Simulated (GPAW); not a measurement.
**Near-edge structure at the Br K edge of HfBrN (Pmmn)**

What does one-electron theory with a core hole give for the Br K edge of HfBrN (Pmmn)?

Calculated with GPAW 26.7.0; X-ray absorption from dipole matrix elements to empty bands, plane-wave PAW LDA, without spin-orbit coupling.

## (1) Starting point

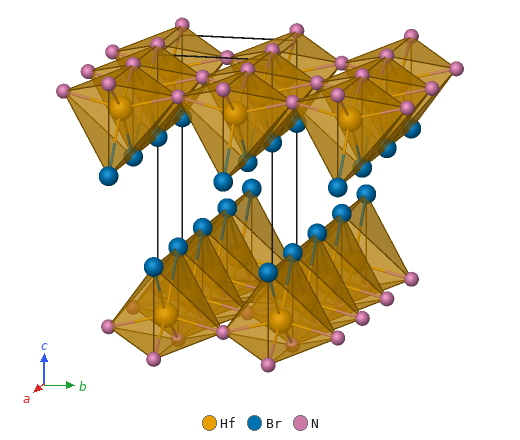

The starting structure, seen slightly off an axis (hafnium orange, bromine blue, nitrogen pink). 3×2×1 cells are drawn. Some periodic images of atoms are drawn too.

As a file:

```
Hf Br N
1.0
     3.56090    0.00000    0.00000
     0.00000    4.11650    0.00000
     0.00000    0.00000    8.64400
Hf Br N
2 2 2
Cartesian
  1.7805 0.0000 7.7796
  0.0000 2.0583 0.8644
  0.0000 0.0000 5.7111
  1.7805 2.0583 2.9329
  0.0000 0.0000 0.3544
  1.7805 2.0583 8.2896
```

## (2) Ground state of the crystal

The ground state comes first: it tells whether the system has a gap, which decides how the excited electron is treated.

Contents of scf.py:

```python
import numpy as np
from ase import Atoms
from ase.parallel import parprint, paropen
from gpaw import GPAW, PW, FermiDirac, Mixer, MixerDif, setup_paths
from gpaw.test import gen
setup_paths.insert(0, '.')
gen('Br', name='nch1s', xcname='LDA', corehole=(1, 0, 0), write_xml=True)
from gpaw.mpi import world
world.barrier()

atoms = Atoms('Hf2Br2N2',
    cell=[[3.5609, 0, 0],
     [0, 4.1165, 0],
     [0, 0, 8.644]],
    scaled_positions=[[0.5, 0, 0.9],
     [0, 0.5, 0.1],
     [0, 0, 0.6607],
     [0.5, 0.5, 0.3393],
     [0, 0, 0.041],
     [0.5, 0.5, 0.959]],
    pbc=True)
atoms.calc = calc = GPAW(legacy_gpaw=True, mode=PW(500, force_complex_dtype=True), xc='LDA', setups={2: 'nch1s'},
    kpts={'size': (7, 6, 3), 'gamma': True}, occupations=FermiDirac(0.05),
    charge=0, mixer=Mixer(0.1, 5, 50), maxiter=150,
    convergence={'density': 0.0001, 'eigenstates': 1e-6}, txt='scf.txt')
energy = atoms.get_potential_energy() + calc.get_reference_energy()
ef = calc.get_fermi_level()
out = dict(energy=energy, fermi=ef, forces=atoms.get_forces().tolist())
parprint(f'all-electron energy {energy:.4f} eV, Fermi level {ef:.4f} eV')
ev = np.array([[calc.get_eigenvalues(k, s) for k in range(len(calc.get_ibz_k_points()))] for s in range(calc.get_number_of_spins())])
out['homo'], out['lumo'], out['counts'] = ev[ev < ef].max(), ev[ev > ef].min(), sorted(set((ev < ef).sum((0, 2)).tolist()))
out['filled'] = (ev[:, 0] < ef).sum(1).tolist()
import json
with paropen('out.json', 'w') as f:
    json.dump(out, f)
```

On the command line:

```
$ OMP_NUM_THREADS=1 mpirun -n 2 gpaw python scf.py
```

Numbers of over 12 decimals in the logs are rounded to 6 here.

Log:

```text
Input parameters:
  convergence: {density: 0.0001,
                eigenstates: 1e-06}
  kpts: {gamma: True,
         size: (7, 6, 3)}
  maxiter: 150
  mixer: {backend: pulay,
          beta: 0.1,
          method: separate,
          nmaxold: 5,
          weight: 50}
  mode: {ecut: 500.0,
         force_complex_dtype: True,
         name: pw}
  occupations: {fixmagmom: False,
                name: fermi-dirac,
                width: 0.05}
  setups: {2: nch1s}

Initialize ...

[... PAW data sets ...]

Reference energy: -963849.494632  # eV

Spin-paired calculation

[... convergence settings ...]
Symmetries present (total): 4
  [... symmetry matrices ...]

126 k-points: 7 x 6 x 3 Monkhorst-Pack grid + [0.000000,1/12,0.000000]
32 k-points in the irreducible part of the Brillouin zone
       k-points in crystal coordinates                weights
   0:     0.00000000    0.00000000    0.00000000          1/126
   1:     0.00000000    0.00000000    0.33333333          2/126
   2:     0.00000000    0.16666667    0.00000000          2/126
   3:     0.00000000    0.16666667    0.33333333          4/126
   4:     0.00000000    0.33333333    0.00000000          2/126
   5:     0.00000000    0.33333333    0.33333333          4/126
   6:     0.00000000    0.50000000    0.00000000          1/126
   7:     0.00000000    0.50000000    0.33333333          2/126
   8:     0.14285714    0.00000000    0.00000000          2/126
   9:     0.14285714    0.00000000    0.33333333          4/126
          ...
  31:     0.42857143    0.50000000    0.33333333          4/126

Wave functions: Plane wave expansion
  Cutoff energy: 500.000 eV
  Number of coefficients (min, max): 3184, 3233
  Pulay-stress correction: 0.000000 eV/Ang^3 (de/decut=0.000000)
  Using FFTW library
  Wavefunction extrapolation:
    Improved wavefunction reuse through dual PAW basis

Occupation numbers: Fermi-Dirac:
  width: 0.0500  # eV

Eigensolver
   Davidson(niter=2)

Densities:
  Coarse grid: 20*24*45 grid
  Fine grid: 40*48*90 grid
  Total Charge: 0.000000

Density mixing:
  Method: separate
  Backend: pulay
  Linear mixing parameter: 0.1
  old densities: 5
  Width of damping distribution: 1.1
  Damping of long wavelength oscillations: 50

[... Hamiltonian set-up ...]
Number of atoms: 6
Number of atomic orbitals: 42
Number of bands in calculation: 33
Number of valence electrons: 48
Bands to converge: occupied

... initialized

Initializing position-dependent things.

Density initialized from atomic densities
Creating initial wave functions:
  33 bands from LCAO basis set

Positions:
   0 Hf     1.780450    0.000000    7.779600    ( 0.0000,  0.0000,  0.0000)
   1 Hf     0.000000    2.058250    0.864400    ( 0.0000,  0.0000,  0.0000)
   2 Br     0.000000    0.000000    5.711091    ( 0.0000,  0.0000,  0.0000)
   3 Br     1.780450    2.058250    2.932909    ( 0.0000,  0.0000,  0.0000)
   4 N      0.000000    0.000000    0.354404    ( 0.0000,  0.0000,  0.0000)
   5 N      1.780450    2.058250    8.289596    ( 0.0000,  0.0000,  0.0000)

Unit cell:
           periodic     x           y           z      points  spacing
  1. axis:    yes    3.560900    0.000000    0.000000    20     0.1780
  2. axis:    yes    0.000000    4.116500    0.000000    24     0.1715
  3. axis:    yes    0.000000    0.000000    8.644000    45     0.1921

  Lengths:   3.560900   4.116500   8.644000
  Angles:   90.000000  90.000000  90.000000

Effective grid spacing dv^(1/3) = 0.1804

iter:   1   -54.492211
iter:   2   -51.110415   -0.62  -0.94
iter:   3   -48.496901   -0.03  -1.04
iter:   4   -48.746322   -1.51  -1.41
iter:   5   -48.546512   -2.01  -1.40
iter:   6   -48.636547   -0.75  -1.61
iter:   7   -48.412129   -1.71  -1.78
iter:   8   -48.425577   -2.51  -2.37
iter:   9   -48.410805c  -3.03  -2.35
iter:  10   -48.410127c  -2.77  -2.77
iter:  11   -48.409484c  -4.40  -2.94
iter:  12   -48.409525c  -4.78  -3.31
iter:  13   -48.409543c  -4.15  -3.37
iter:  14   -48.409464c  -5.72  -3.50
iter:  15   -48.409456c  -5.98  -3.89
iter:  16   -48.409454c  -6.02c -4.12c

Converged after 16 iterations.

Dipole moment: (-0.000000, -0.000000, -0.000024) |e|*Ang

Energy contributions relative to reference atoms: (reference = -963849.494632)

Kinetic:        +30.889345
Potential:      -35.769044
External:        +0.000000
XC:             -42.712474
Entropy (-ST):   -0.000000
Local:           -0.817281
SIC:             +0.000000
--------------------------
Free energy:    -48.409454
Extrapolated:   -48.409454

Showing only first 2 kpts
 Kpt  Band  Eigenvalues  Occupancy
  0    22      3.56619    2.00000
  0    23      4.19246    2.00000
  0    24      6.11153    0.00000
  0    25      7.01634    0.00000

  1    22      3.45398    2.00000
  1    23      4.18427    2.00000
  1    24      6.11169    0.00000
  1    25      6.96099    0.00000

Fermi level: 5.14709

Gap: 1.919 eV
Transition (v -> c):
  (s=0, k=0, n=23, [0.00, 0.00, 0.00]) -> (s=0, k=0, n=24, [0.00, 0.00, 0.00])
No difference between direct/indirect transitions

Forces in eV/Ang:
  0 Hf    0.00000    0.00000    0.49586
  1 Hf    0.00000    0.00000   -0.49585
  2 Br    0.00000    0.00000    0.31606
  3 Br    0.00000    0.00000   -0.31638
  4 N     0.00000    0.00000   -0.56955
  5 N     0.00000    0.00000    0.57036
Scalar-relativistic atomic LDA calculation for Br (Bromine, Z=35)
Core hole in 1s state (1s occupation: 2.0)
600 radial gridpoints.
|------------------------------------------------|
|------------------------------------------------|
[... the atom generator's iteration count ...]

Energy contributions:
-------------------------
Kinetic:    +2656.436810
XC:           -88.730960
Potential:  -5170.018878
-------------------------
Total:      -2602.313029

state      eigenvalue         ekin         rmax
-----------------------------------------------
1s^2.0 :  -488.260261   622.796606        0.028
2s^2.0 :   -63.564349   121.903013        0.160
2p^6.0 :   -56.150402   118.652045        0.127
3s^2.0 :    -8.711896    29.180009        0.485
3p^6.0 :    -6.365813    26.544782        0.481
3d^10.0:    -2.462203    21.474651        0.430
4s^2.0 :    -0.746223     4.366901        1.412
4p^5.0 :    -0.294109     2.803255        1.660
-----------------------------------------------
(units: Bohr and Hartree)

Generating PAW setup
Kinetic energy of the core from tauc = 2668.393520
Cutoffs:
rc(s)=2.100
rc(p)=2.100
rc(d)=2.100
rc(vbar)=1.890
rc(comp)=2.100
rc(nct)=2.100

Kinetic energy of the core states: 2633.686733
Charge: 0.0
Core electrons: 28.0
Valence electrons: 7.0
Pseudo-core charge: 0.342802
Shape function alpha=2.268
Pseudo-electron charge 7.950439
state    eigenvalue         norm
--------------------------------
4s(2) :    -0.746223     1.280310
*s    :     0.253777
4p(5) :    -0.294109     1.009404
*p    :     0.705891
*d    :     0.000000
--------------------------------

Diagonalizing with gridspacing h=0.050

state   all-electron     PAW
-------------------------------
4s:      -0.746223    -0.746605
4p:      -0.294109    -0.294500
*d:                    0.043415
*f:                    0.075014
-------------------------------
all-electron energy -963897.9041 eV, Fermi level 5.1471 eV
```

It took 29 s on 2 MPI ranks of Arm Neoverse V2, shared host; peak memory 0.25 GiB.

The mesh shows a gap of 1.92 eV, so the hole is first treated in a charged cell, without the excited electron.

## (3) Supercell without a hole, the energy reference

The photon energy needs a difference of total energies, so the cell and mesh of the coming hole run are first run without a hole.

scf.py, as its differences from that of step 2:

```diff
@@ -10,15 +10,21 @@
 
-atoms = Atoms('Hf2Br2N2',
-    cell=[[3.5609, 0, 0],
-     [0, 4.1165, 0],
-     [0, 0, 8.644]],
-    scaled_positions=[[0.5, 0, 0.9],
-     [0, 0.5, 0.1],
-     [0, 0, 0.6607],
-     [0.5, 0.5, 0.3393],
-     [0, 0, 0.041],
-     [0.5, 0.5, 0.959]],
+atoms = Atoms('Hf4Br4N4',
+    cell=[[-3.5609, 4.1165, 0],
+     [-3.5609, -4.1165, 0],
+     [3.5609, 0, 8.644]],
+    scaled_positions=[[0.2, 0.2, 0.9],
+     [0.7, 0.7, 0.9],
+     [0.3, 0.8, 0.1],
+     [0.8, 0.3, 0.1],
+     [0.33035, 0.33035, 0.6607],
+     [0.83035, 0.83035, 0.6607],
+     [0.16965, 0.66965, 0.3393],
+     [0.66965, 0.16965, 0.3393],
+     [0.0205, 0.0205, 0.041],
+     [0.5205, 0.5205, 0.041],
+     [0.4795, 0.9795, 0.959],
+     [0.9795, 0.4795, 0.959]],
     pbc=True)
-atoms.calc = calc = GPAW(legacy_gpaw=True, mode=PW(500, force_complex_dtype=True), xc='LDA', setups={2: 'nch1s'},
-    kpts={'size': (7, 6, 3), 'gamma': True}, occupations=FermiDirac(0.05),
+atoms.calc = calc = GPAW(legacy_gpaw=True, mode=PW(500, force_complex_dtype=True), xc='LDA', setups={4: 'nch1s'},
+    kpts={'size': (3, 3, 3), 'gamma': True}, occupations=FermiDirac(0.02),
     charge=0, mixer=Mixer(0.1, 5, 50), maxiter=150,
```

Log:

```text
Input parameters:
  convergence: {density: 0.0001,
                eigenstates: 1e-06}
  kpts: {gamma: True,
         size: (3, 3, 3)}
  maxiter: 150
  mixer: {backend: pulay,
          beta: 0.1,
          method: separate,
          nmaxold: 5,
          weight: 50}
  mode: {ecut: 500.0,
         force_complex_dtype: True,
         name: pw}
  occupations: {fixmagmom: False,
                name: fermi-dirac,
[...]
<dir> UserWarning: Initial realspace grid (30,30,49) inconsistent with symmetries.
  warnings.warn(
<dir> UserWarning: Using symmetrized grid: (49,49,49).

  warnings.warn('Using symmetrized grid: ({},{},{}).\n'.format(*N_c))
<dir> UserWarning: Initial realspace grid (30,30,49) inconsistent with symmetries.
  warnings.warn(
<dir> UserWarning: Using symmetrized grid: (49,49,49).

  warnings.warn('Using symmetrized grid: ({},{},{}).\n'.format(*N_c))
all-electron energy -1927795.7809 eV, Fermi level 5.6685 eV
[key lines of the parts left out:]
Converged after 18 iterations.
Dipole moment: (-0.000002, -0.000000, 0.000003) |e|*Ang
Free energy:    -96.791602
Fermi level: 5.66853
```

Elapsed: 92 s, on 2 MPI ranks; peak memory 0.42 GiB; 3.1 min of CPU time.

Reference energy: -1927795.781 eV with the cores included.

(Continued in part 2 of 2.)

[Banner, clock and machine lines of the logs are left out without a mark of their own.]

[Logs are printed without paths, hosts, clocks, repeated set-up lines and the standing remarks that a program may print on its own settings, such as how far it seeks lower states.]

[Hosts, paths, dates, database ids (printed as entryN), source tags and the programs' standing remarks are cut or masked in the printed files.]

[Lists of maxima count a maximum above −3 eV only where it reaches 4 % of the highest in the window and stands out from its surroundings by 2 % of it (1.5 % where it reaches 55 %); shoulders and weaker maxima are passed over, and of the rest the first, up to two pre-edge ones and the few strongest are named.]
